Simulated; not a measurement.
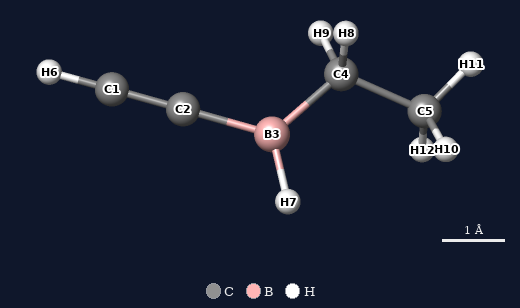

**Figure 1.** The structure as given in the input (ball-and-stick view, seen at a tilt; atoms are numbered from 1 in the order of the input). Bond lengths as drawn: B–C 1.51 to 1.56 Å, B–H 1.20 Å, C–C 1.21 to 1.52 Å and C–H 1.07 to 1.11 Å.

**C₄H₇B: molecular dynamics (part 1 of 3)**

System: C₄H₇B, SMILES C#CBCC.
Method: RKS revPBE-d3bj/6-31G*.

The geometry comes from this level: PBE0-D4/def2-TZVP. Figures and captions count atoms from 1; the log counts them from 0 in places.

What the program printed:
```
Functional definition: revPBE
  name "revPBE"
  cite "Zhang & Yang, Phys. Rev. Lett. 80, 890 (1998) doi:10.1103/PhysRevLett.80.890"
  cite "Perdew, Burke & Ernzerhof, Phys. Rev. Lett. 77, 3865 (1996) doi:10.1103/PhysRevLett.77.3865"
  parameter kappa = 1.245
  parameter beta = 0.06672455060314922
  exchange = pbe_x(kappa = kappa, mu = beta*pi^2/3)
  correlation = pbe_c(beta = beta)
1109 factors; their error is unknown
mean field evaluation 1: about -4925.5076 eV, gradient 6.1e1 eV
mean field evaluation 2: about -4917.6949 eV, gradient 8.1e1 eV
mean field evaluation 4: about -4934.7613 eV, gradient 1.2e1 eV
mean field evaluation 8: about -4935.1273 eV, gradient 1.9e-1 eV
mean field evaluation 16: about -4935.0540 eV, gradient 3.7e-4 eV
mean field -4935.05400262 eV, -181.3598894967 hartree, gradient 3.4e-5 eV, S^2 0.000000; 0 other end points of the search recorded, 0 dependent functions left out
the calculation of the forces begins
reference -4935.05403460 eV, -181.3598906717 hartree; 18, 18 occupied and 71, 71 virtual orbitals, 1109 factors
md step     0: t =     0.00 fs  T =   916.7 K  F+E_penalty+E_count = -4935.60237648 eV  E_kin = 1.421860 eV  (28 SCF iters)
these checks for a lower state are left out or cut short: starts, cluster_reference, orbital_swaps, neighbouring_geometries, increment
1109 factors; their error is unknown
mean field -4935.02556896 eV, -181.3588445787 hartree, gradient 1.8e-5 eV, S^2 0.000000; 0 other end points of the search recorded, 0 dependent functions left out
the calculation of the forces begins
reference -4935.02560101 eV, -181.3588457567 hartree; 18, 18 occupied and 71, 71 virtual orbitals, 1109 factors
md step     1: t =     0.50 fs  T =   916.9 K  F+E_penalty+E_count = -4935.57351159 eV  E_kin = 1.422252 eV  (31 SCF iters, 3 dispersion substeps)
[... from here on the SCF iterations and repeated set-up lines of each step are left out, up to the last step ...]
md step     2: t =     1.00 fs  T =   891.0 K  F+E_penalty+E_count = -4935.49793646 eV  E_kin = 1.382048 eV  (31 SCF iters, 3 dispersion substeps)
md step     3: t =     1.50 fs  T =   780.8 K  F+E_penalty+E_count = -4935.39844919 eV  E_kin = 1.211053 eV  (32 SCF iters, 3 dispersion substeps)
md step     4: t =     2.00 fs  T =   752.0 K  F+E_penalty+E_count = -4935.30572469 eV  E_kin = 1.166400 eV  (31 SCF iters, 3 dispersion substeps)
md step     5: t =     2.50 fs  T =   673.9 K  F+E_penalty+E_count = -4935.23734413 eV  E_kin = 1.045339 eV  (31 SCF iters, 3 dispersion substeps)
md step     6: t =     3.00 fs  T =   670.2 K  F+E_penalty+E_count = -4935.18803730 eV  E_kin = 1.039617 eV  (30 SCF iters, 3 dispersion substeps)
md step     7: t =     3.50 fs  T =   635.0 K  F+E_penalty+E_count = -4935.15153167 eV  E_kin = 0.984996 eV  (30 SCF iters, 3 dispersion substeps)
md step     8: t =     4.00 fs  T =   616.1 K  F+E_penalty+E_count = -4935.12014733 eV  E_kin = 0.955657 eV  (31 SCF iters, 3 dispersion substeps)
md step     9: t =     4.50 fs  T =   572.5 K  F+E_penalty+E_count = -4935.08314117 eV  E_kin = 0.888077 eV  (31 SCF iters, 3 dispersion substeps)
md step    10: t =     5.00 fs  T =   513.7 K  F+E_penalty+E_count = -4935.03878643 eV  E_kin = 0.796880 eV  (32 SCF iters, 3 dispersion substeps)
md step    11: t =     5.50 fs  T =   488.5 K  F+E_penalty+E_count = -4934.99481750 eV  E_kin = 0.757766 eV  (31 SCF iters, 3 dispersion substeps)
md step    12: t =     6.00 fs  T =   468.9 K  F+E_penalty+E_count = -4934.95967705 eV  E_kin = 0.727303 eV  (32 SCF iters, 3 dispersion substeps)
md step    13: t =     6.50 fs  T =   462.8 K  F+E_penalty+E_count = -4934.93057027 eV  E_kin = 0.717786 eV  (31 SCF iters, 3 dispersion substeps)
md step    14: t =     7.00 fs  T =   429.9 K  F+E_penalty+E_count = -4934.91300729 eV  E_kin = 0.666769 eV  (32 SCF iters, 3 dispersion substeps)
md step    15: t =     7.50 fs  T =   382.7 K  F+E_penalty+E_count = -4934.91780497 eV  E_kin = 0.593601 eV  (31 SCF iters, 3 dispersion substeps)
md step    16: t =     8.00 fs  T =   348.7 K  F+E_penalty+E_count = -4934.93983662 eV  E_kin = 0.540844 eV  (32 SCF iters, 3 dispersion substeps)
md step    17: t =     8.50 fs  T =   408.4 K  F+E_penalty+E_count = -4934.97382209 eV  E_kin = 0.633448 eV  (32 SCF iters, 3 dispersion substeps)
md step    18: t =     9.00 fs  T =   418.3 K  F+E_penalty+E_count = -4935.02332753 eV  E_kin = 0.648759 eV  (28 SCF iters, 3 dispersion substeps)
md step    19: t =     9.50 fs  T =   477.2 K  F+E_penalty+E_count = -4935.08879610 eV  E_kin = 0.740211 eV  (32 SCF iters, 3 dispersion substeps)
md step    20: t =    10.00 fs  T =   546.5 K  F+E_penalty+E_count = -4935.16056537 eV  E_kin = 0.847724 eV  (32 SCF iters, 3 dispersion substeps)
md step    21: t =    10.50 fs  T =   587.3 K  F+E_penalty+E_count = -4935.22362865 eV  E_kin = 0.911006 eV  (32 SCF iters, 3 dispersion substeps)
md step    22: t =    11.00 fs  T =   607.6 K  F+E_penalty+E_count = -4935.26586427 eV  E_kin = 0.942528 eV  (31 SCF iters, 3 dispersion substeps)
md step    23: t =    11.50 fs  T =   611.6 K  F+E_penalty+E_count = -4935.27911834 eV  E_kin = 0.948690 eV  (32 SCF iters, 3 dispersion substeps)
md step    24: t =    12.00 fs  T =   617.6 K  F+E_penalty+E_count = -4935.25578703 eV  E_kin = 0.958036 eV  (30 SCF iters, 3 dispersion substeps)
md step    25: t =    12.50 fs  T =   604.0 K  F+E_penalty+E_count = -4935.20309060 eV  E_kin = 0.936926 eV  (31 SCF iters, 3 dispersion substeps)
md step    26: t =    13.00 fs  T =   499.3 K  F+E_penalty+E_count = -4935.14190691 eV  E_kin = 0.774444 eV  (32 SCF iters, 3 dispersion substeps)
md step    27: t =    13.50 fs  T =   473.5 K  F+E_penalty+E_count = -4935.09009768 eV  E_kin = 0.734386 eV  (31 SCF iters, 3 dispersion substeps)
md step    28: t =    14.00 fs  T =   483.6 K  F+E_penalty+E_count = -4935.05716257 eV  E_kin = 0.750097 eV  (31 SCF iters, 3 dispersion substeps)
md step    29: t =    14.50 fs  T =   516.3 K  F+E_penalty+E_count = -4935.04219016 eV  E_kin = 0.800840 eV  (31 SCF iters, 3 dispersion substeps)
md step    30: t =    15.00 fs  T =   473.9 K  F+E_penalty+E_count = -4935.04150522 eV  E_kin = 0.735037 eV  (31 SCF iters, 3 dispersion substeps)
md step    31: t =    15.50 fs  T =   490.2 K  F+E_penalty+E_count = -4935.04517237 eV  E_kin = 0.760379 eV  (32 SCF iters, 3 dispersion substeps)
md step    32: t =    16.00 fs  T =   469.4 K  F+E_penalty+E_count = -4935.04842127 eV  E_kin = 0.728132 eV  (32 SCF iters, 3 dispersion substeps)
md step    33: t =    16.50 fs  T =   465.1 K  F+E_penalty+E_count = -4935.04965339 eV  E_kin = 0.721483 eV  (31 SCF iters, 3 dispersion substeps)
md step    34: t =    17.00 fs  T =   493.3 K  F+E_penalty+E_count = -4935.05066349 eV  E_kin = 0.765152 eV  (32 SCF iters, 3 dispersion substeps)
md step    35: t =    17.50 fs  T =   512.7 K  F+E_penalty+E_count = -4935.05539614 eV  E_kin = 0.795317 eV  (32 SCF iters, 3 dispersion substeps)
md step    36: t =    18.00 fs  T =   526.0 K  F+E_penalty+E_count = -4935.05362872 eV  E_kin = 0.815816 eV  (29 SCF iters, 3 dispersion substeps)
md step    37: t =    18.50 fs  T =   509.7 K  F+E_penalty+E_count = -4935.04012441 eV  E_kin = 0.790551 eV  (31 SCF iters, 3 dispersion substeps)
md step    38: t =    19.00 fs  T =   494.8 K  F+E_penalty+E_count = -4935.02037557 eV  E_kin = 0.767417 eV  (30 SCF iters, 3 dispersion substeps)
md step    39: t =    19.50 fs  T =   488.4 K  F+E_penalty+E_count = -4934.99464192 eV  E_kin = 0.757547 eV  (31 SCF iters, 3 dispersion substeps)
md step    40: t =    20.00 fs  T =   479.7 K  F+E_penalty+E_count = -4934.96837179 eV  E_kin = 0.744039 eV  (32 SCF iters, 3 dispersion substeps)
md step    41: t =    20.50 fs  T =   487.9 K  F+E_penalty+E_count = -4934.95177320 eV  E_kin = 0.756798 eV  (32 SCF iters, 3 dispersion substeps)
md step    42: t =    21.00 fs  T =   495.6 K  F+E_penalty+E_count = -4934.94944106 eV  E_kin = 0.768791 eV  (32 SCF iters, 3 dispersion substeps)
md step    43: t =    21.50 fs  T =   491.6 K  F+E_penalty+E_count = -4934.96518388 eV  E_kin = 0.762586 eV  (31 SCF iters, 3 dispersion substeps)
md step    44: t =    22.00 fs  T =   525.9 K  F+E_penalty+E_count = -4934.99271569 eV  E_kin = 0.815660 eV  (31 SCF iters, 3 dispersion substeps)
md step    45: t =    22.50 fs  T =   534.6 K  F+E_penalty+E_count = -4935.00526853 eV  E_kin = 0.829204 eV  (31 SCF iters, 3 dispersion substeps)
md step    46: t =    23.00 fs  T =   519.1 K  F+E_penalty+E_count = -4934.99086519 eV  E_kin = 0.805156 eV  (31 SCF iters, 3 dispersion substeps)
md step    47: t =    23.50 fs  T =   506.0 K  F+E_penalty+E_count = -4934.95429547 eV  E_kin = 0.784915 eV  (33 SCF iters, 3 dispersion substeps)
md step    48: t =    24.00 fs  T =   466.0 K  F+E_penalty+E_count = -4934.90447983 eV  E_kin = 0.722794 eV  (32 SCF iters, 3 dispersion substeps)
md step    49: t =    24.50 fs  T =   424.5 K  F+E_penalty+E_count = -4934.85409617 eV  E_kin = 0.658521 eV  (32 SCF iters, 3 dispersion substeps)
these checks for a lower state are left out or cut short: starts, cluster_reference, orbital_swaps, neighbouring_geometries, increment
1109 factors; their error is unknown
mean field -4934.27853710 eV, -181.3313916644 hartree, gradient 2.6e-5 eV, S^2 0.000000; 0 other end points of the search recorded, 0 dependent functions left out
the calculation of the forces begins
reference -4934.27857003 eV, -181.3313928745 hartree; 18, 18 occupied and 71, 71 virtual orbitals, 1109 factors
1109 factors; their error is unknown
mean field evaluation 416: about -4933.9945 eV, gradient 1.2e1 eV
mean field -4934.27853710 eV, -181.3313916644 hartree, gradient 3.8e-5 eV, S^2 0.000000; 1 other end points of the search recorded, 0 dependent functions left out
the calculation of the forces begins
reference -4934.27857003 eV, -181.3313928745 hartree; 18, 18 occupied and 71, 71 virtual orbitals, 1109 factors
md step    50: t =    25.00 fs  T =   390.4 K  F+E_penalty+E_count = -4934.80976910 eV  E_kin = 0.605575 eV  (29 SCF iters, 3 dispersion substeps)
```

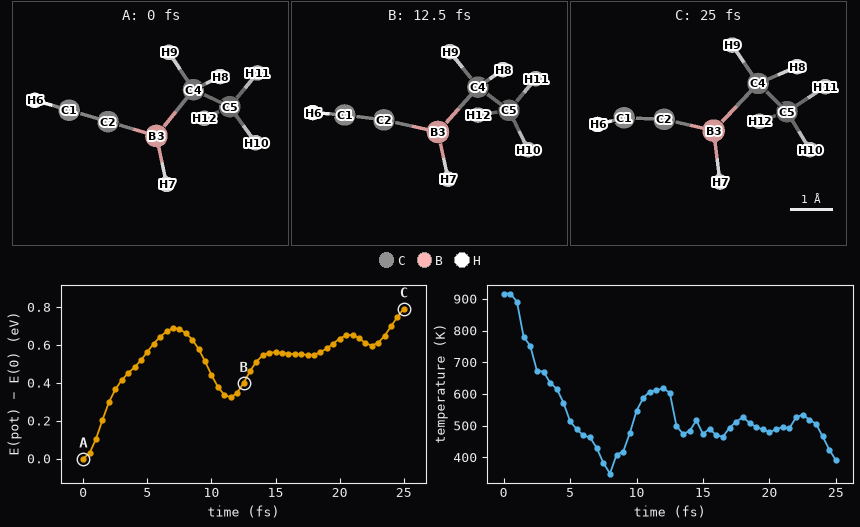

**Figure 2.** Frames of the molecular dynamics (ball-and-stick, seen at a tilt) above the curves, on which the letters mark them. The trajectory kept here has 51 frames over 25 fs. The temperature starts at 917 K, ranges from 349 to 917 K and averages 493 K over the second half. The potential energy ends 0.793 eV above its first value. After an unweighted best fit of the last frame on the first, the root-mean-square displacement is 0.29 Å, and H8 has moved furthest (0.55 Å).

```
Total energy: -4934.80980203 eV, -181.3509152903 hartree
Atom 0 at    -3.247926     0.018100    -0.110165 Å, force     0.780249     0.373903     0.061089 eV/Å
Atom 1 at    -2.027651     0.022493     0.037460 Å, force    -0.162152    -0.344552    -0.183674 eV/Å
Atom 2 at    -0.588184     0.104299     0.435097 Å, force     1.618619     0.921531    -0.205088 eV/Å
Atom 3 at     0.748606     0.178464    -0.586063 Å, force     0.034718    -0.085159     0.827014 eV/Å
Atom 4 at     2.009723    -0.322865     0.246557 Å, force     0.294527     3.383095    -1.505691 eV/Å
Atom 5 at    -4.265375     0.271545    -0.060083 Å, force    -1.208897    -0.119793    -0.171688 eV/Å
Atom 6 at    -0.476814     0.160845     1.683458 Å, force     0.311657    -0.114516    -0.880525 eV/Å
Atom 7 at     1.167929     1.169104    -1.028663 Å, force    -1.497236    -0.941409     0.644827 eV/Å
Atom 8 at     0.509481    -0.479624    -1.484831 Å, force     0.464112     0.476097     0.706243 eV/Å
Atom 9 at     2.188861     0.297548     1.132570 Å, force    -0.791679     0.093751     0.602718 eV/Å
Atom 10 at     2.925827     0.022271    -0.298023 Å, force    -0.127403    -1.288732    -0.274326 eV/Å
Atom 11 at     1.950896    -1.315439     0.546373 Å, force     0.283485    -2.354217     0.379100 eV/Å
Dipole moment:    -0.088339     0.043206    -0.049895 e Å
```

Trajectory as extended XYZ (Å, eV, eV/Å), 51 frames, from step=0 to step=50:
```
12
Properties=species:S:1:pos:R:3:forces:R:3 step=0 time_fs=0.0 energy=-4935.60238 temperature=916.7
C    -3.1798   -0.0556   -0.2641   -1.7595  -0.1896  -0.5655
C    -2.0329    0.0683    0.0972    1.8667   0.2022   0.6184
B    -0.5967    0.2113    0.5526   -0.2158  -0.0066   0.1185
C     0.5912    0.0356   -0.4385   -0.0350  -0.0076  -0.0465
C     1.9692   -0.1882    0.1696    0.1002  -0.0064   0.0260
H    -4.1924   -0.1636   -0.5785   -0.3646  -0.0381  -0.1122
H    -0.4027    0.5131    1.6971    0.0594   0.0772   0.2530
H     0.5813    0.9865   -1.0022    0.0162   0.2964  -0.1891
H     0.3573   -0.7161   -1.2005   -0.0687  -0.2549  -0.2743
H     2.2129    0.5938    0.8927    0.0866   0.2688   0.2566
H     2.7541   -0.1973   -0.5905    0.2989  -0.0072  -0.2737
H     2.0154   -1.1430    0.6991    0.0157  -0.3343   0.1889
12
Properties=species:S:1:pos:R:3:forces:R:3 step=1 time_fs=0.5 energy=-4935.57351 temperature=916.9
C    -3.1826   -0.0523   -0.2599   -2.7753  -0.2860  -0.8581
C    -2.0372    0.0637    0.0943    2.5157   0.3095   0.8114
B    -0.5922    0.2138    0.5453   -0.3883  -0.0444   0.4834
C     0.5948    0.0410   -0.4387   -0.0603  -0.0233  -0.5840
C     1.9683   -0.1934    0.1728    0.1375   0.2717  -0.4662
H    -4.2136   -0.1554   -0.5689    0.2161   0.0176   0.0601
H    -0.3833    0.4979    1.7068   -0.0535   0.0363  -0.0520
H     0.5734    1.0059   -1.0068    0.0682  -0.1322  -0.0479
H     0.3664   -0.7391   -1.1939   -0.0289   0.1578  -0.0656
H     2.2236    0.5780    0.8847    0.0840   0.5593   0.6381
H     2.7685   -0.1840   -0.5744    0.1866  -0.1443  -0.3085
H     1.9944   -1.1408    0.6897    0.0983  -0.7221   0.3894
12
Properties=species:S:1:pos:R:3:forces:R:3 step=2 time_fs=1.0 energy=-4935.49794 temperature=891.0
C    -3.1866   -0.0487   -0.2555   -3.5552  -0.3507  -1.0704
C    -2.0406    0.0592    0.0916    2.9546   0.3902   0.9308
B    -0.5877    0.2166    0.5377   -0.5340  -0.0916   0.8249
C     0.5986    0.0459   -0.4398   -0.0689  -0.0053  -1.0195
C     1.9677   -0.1987    0.1760    0.1535   0.5183  -0.9367
H    -4.2347   -0.1482   -0.5622    0.7449   0.0640   0.2121
H    -0.3644    0.4844    1.7151   -0.1614   0.0097  -0.3279
H     0.5658    1.0247   -1.0121    0.1254  -0.5207   0.0780
H     0.3754   -0.7605   -1.1863   -0.0093   0.5033   0.0694
H     2.2345    0.5641    0.8755    0.0829   0.8402   1.0348
H     2.7830   -0.1706   -0.5568    0.0902  -0.2915  -0.3705
H     1.9726   -1.1408    0.6802    0.1773  -1.0660   0.5751
12
Properties=species:S:1:pos:R:3:forces:R:3 step=3 time_fs=1.5 energy=-4935.39845 temperature=780.8
C    -3.1911   -0.0453   -0.2511   -3.9994  -0.3782  -1.1773
C    -2.0432    0.0547    0.0890    3.1951   0.4486   0.9828
B    -0.5837    0.2199    0.5299   -0.6450  -0.1544   1.0998
C     0.6028    0.0505   -0.4412   -0.0988   0.0275  -1.3551
C     1.9671   -0.2037    0.1790    0.1865   0.7240  -1.2938
H    -4.2520   -0.1411   -0.5553    1.1015   0.0908   0.3101
H    -0.3473    0.4720    1.7201   -0.2550   0.0037  -0.5315
H     0.5576    1.0410   -1.0184    0.1924  -0.8432   0.1831
H     0.3837   -0.7791   -1.1773   -0.0035   0.7715   0.1394
H     2.2456    0.5526    0.8676    0.0642   1.0597   1.3890
H     2.7968   -0.1549   -0.5388    0.0100  -0.4494  -0.4486
H     1.9515   -1.1436    0.6713    0.2518  -1.3007   0.7021
12
Properties=species:S:1:pos:R:3:forces:R:3 step=4 time_fs=2.0 energy=-4935.30573 temperature=752.0
C    -3.1966   -0.0423   -0.2469   -4.0566  -0.3708  -1.1672
C    -2.0453    0.0502    0.0865    3.2478   0.4876   0.9732
B    -0.5797    0.2231    0.5219   -0.7506  -0.2199   1.3426
C     0.6073    0.0556   -0.4426   -0.1411  -0.0028  -1.6226
C     1.9662   -0.2084    0.1817    0.2965   0.8987  -1.4473
H    -4.2639   -0.1345   -0.5462    1.2411   0.0970   0.3424
H    -0.3317    0.4617    1.7226   -0.3379   0.0058  -0.6940
H     0.5488    1.0532   -1.0247    0.2680  -1.0572   0.2475
H     0.3923   -0.7944   -1.1693   -0.0061   0.9940   0.1890
H     2.2576    0.5440    0.8635   -0.0004   1.1398   1.6137
H     2.8102   -0.1388   -0.5212   -0.0800  -0.6063  -0.5148
H     1.9320   -1.1502    0.6644    0.3193  -1.3660   0.7377
12
Properties=species:S:1:pos:R:3:forces:R:3 step=5 time_fs=2.5 energy=-4935.23734 temperature=673.9
C    -3.2033   -0.0398   -0.2426   -3.7044  -0.3288  -1.0476
C    -2.0467    0.0455    0.0849    3.0537   0.5050   0.8879
B    -0.5755    0.2262    0.5137   -0.8550  -0.2887   1.5622
C     0.6122    0.0609   -0.4443   -0.2005  -0.0724  -1.8033
C     1.9650   -0.2128    0.1844    0.4608   1.1180  -1.3788
H    -4.2710   -0.1274   -0.5374    1.2041   0.0862   0.3291
H    -0.3169    0.4527    1.7232   -0.4106   0.0145  -0.8200
H     0.5394    1.0615   -1.0295    0.3510  -1.1685   0.2663
H     0.4002   -0.8058   -1.1619   -0.0118   1.1591   0.2089
H     2.2708    0.5399    0.8642   -0.1257   1.0343   1.6566
H     2.8210   -0.1246   -0.5050   -0.1466  -0.7484  -0.5784
H     1.9133   -1.1590    0.6592    0.3851  -1.3103   0.7171
12
Properties=species:S:1:pos:R:3:forces:R:3 step=6 time_fs=3.0 energy=-4935.18804 temperature=670.2
C    -3.2107   -0.0374   -0.2388   -3.0924  -0.2632  -0.8674
C    -2.0472    0.0409    0.0839    2.6329   0.5060   0.7409
B    -0.5716    0.2296    0.5059   -0.9264  -0.3642   1.7467
C     0.6176    0.0662   -0.4462   -0.3024  -0.1388  -1.9038
C     1.9637   -0.2169    0.1869    0.6671   1.3969  -1.0947
H    -4.2764   -0.1177   -0.5308    1.1057   0.0645   0.3043
H    -0.3033    0.4446    1.7219   -0.4733   0.0308  -0.9088
H     0.5301    1.0674   -1.0324    0.4364  -1.2180   0.2529
H     0.4061   -0.8138   -1.1544   -0.0122   1.2753   0.2001
H     2.2853    0.5398    0.8698   -0.3169   0.7493   1.5192
H     2.8286   -0.1125   -0.4903   -0.1746  -0.8733  -0.6482
H     1.8945   -1.1694    0.6547    0.4562  -1.1653   0.6588
12
Properties=species:S:1:pos:R:3:forces:R:3 step=7 time_fs=3.5 energy=-4935.15153 temperature=635.0
C    -3.2186   -0.0348   -0.2348   -2.3049  -0.1890  -0.6494
C    -2.0469    0.0367    0.0830    2.0764   0.5002   0.5646
B    -0.5682    0.2331    0.4986   -0.9801  -0.4467   1.8777
C     0.6226    0.0713   -0.4484   -0.3866  -0.1830  -1.9307
C     1.9623   -0.2210    0.1890    0.8742   1.6063  -0.6616
H    -4.2803   -0.1066   -0.5247    0.9440   0.0368   0.2648
H    -0.2914    0.4366    1.7183   -0.5234   0.0561  -0.9487
H     0.5221    1.0711   -1.0341    0.5138  -1.2151   0.2175
H     0.4122   -0.8178   -1.1474   -0.0246   1.3289   0.1571
H     2.3006    0.5407    0.8800   -0.5436   0.3848   1.2834
H     2.8349   -0.1024   -0.4766   -0.1855  -0.9823  -0.7149
H     1.8751   -1.1827    0.6518    0.5403  -0.8970   0.5403
12
Properties=species:S:1:pos:R:3:forces:R:3 step=8 time_fs=4.0 energy=-4935.12015 temperature=616.1
C    -3.2268   -0.0321   -0.2306   -1.3702  -0.1140  -0.3981
C    -2.0464    0.0330    0.0824    1.4597   0.4937   0.3805
B    -0.5656    0.2364    0.4919   -1.0049  -0.5321   1.9676
C     0.6272    0.0765   -0.4509   -0.4365  -0.1854  -1.8756
C     1.9613   -0.2252    0.1913    1.0594   1.7191  -0.2107
H    -4.2814   -0.0951   -0.5170    0.6718   0.0040   0.1942
H    -0.2807    0.4276    1.7131   -0.5658   0.0869  -0.9556
H     0.5146    1.0734   -1.0361    0.5884  -1.1842   0.1761
H     0.4200   -0.8178   -1.1394   -0.0612   1.3046   0.0612
H     2.3142    0.5413    0.8936   -0.7580   0.0249   1.0205
H     2.8410   -0.0949   -0.4648   -0.2158  -1.0726  -0.7418
H     1.8559   -1.1983    0.6506    0.6330  -0.5449   0.3818
```

Timing: the run behind this (12 atoms in its input) took 41 s of wall time on 4 threads of Arm Neoverse V1. Launch command: `dft run in.yaml --threads 4 --pin off --events-out ev --progress --plain --max-ram 10444MiB`. The host was shared, and the program was a development build.
